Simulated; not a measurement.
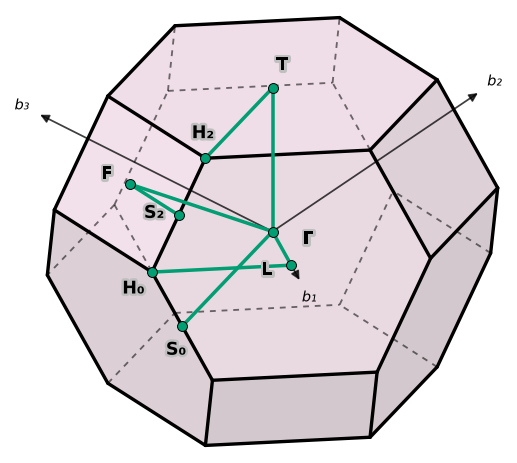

For CaC2, the end point of a relaxation (final pressure about 40 GPa) with the program, DFT LDA, scalar-relativistic, plane waves, PAW: the figure shows the first Brillouin zone with its special points and a band path. All values are computed from the atomic coordinates in the standard setting (tolerance 0.002 Å).

Labels and path follow the convention of Hinuma et al. (2017), as computed by seekpath; the arrows show the directions of the reciprocal primitive vectors b₁, b₂, b₃.

Question: Which Bravais lattice has this zone?

Answer: A rhombohedral lattice (hR; extended symbol hR1). The zone is a truncated octahedron in its combinatorial type: 14 faces (6 with 4 edges, 8 with 6 edges), 36 edges, 24 vertices.

Question: Write the standard path through the labelled points.

Answer: Γ–T–H₂ | H₀–L–Γ–S₀ | S₂–F–Γ

The LDA cell relaxation behind this (3 atoms in its input) needed 18 s of wall time on one thread (processor not recorded). The program was a development build.
